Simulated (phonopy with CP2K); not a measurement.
# Atomic motion in the optical modes of TiTe₂

TiTe₂ (space group P3̄m1, No. 164); a = 3.656 Å and c = 6.307 Å. The arrows show how the atoms move in three of the vibrations at the zone centre; half a period later all arrows turn round. Modes computed with LDA in CP2K and phonopy from the forces in 1 × 1 × 1 supercells with displaced atoms (15 × 15 × 8 k-points for the unit cell).

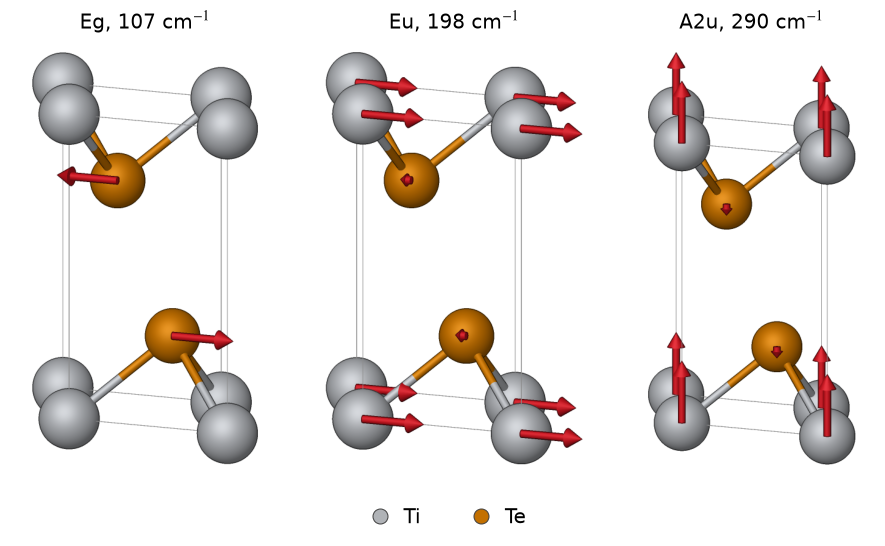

- The Eg mode at 107 cm⁻¹ is twofold, so the motion can also point elsewhere; in it the Ti atom stays at rest and the Te atoms move.
- The Eu mode at 198 cm⁻¹ is twofold, so the motion can also point elsewhere; in it Ti has 84 % of the kinetic energy.
- The A2u mode at 290 cm⁻¹: Ti has 84 % of the kinetic energy.

Run time: 3.1 min on 4 threads of Arm Neoverse V2, shared host (CP2K, forces on displaced supercells, LDA, TiTe2, 3 atoms, k-mesh 15×15×8, basis DZVP-MOLOPT-SR-GTH, supercell 1×1×1).
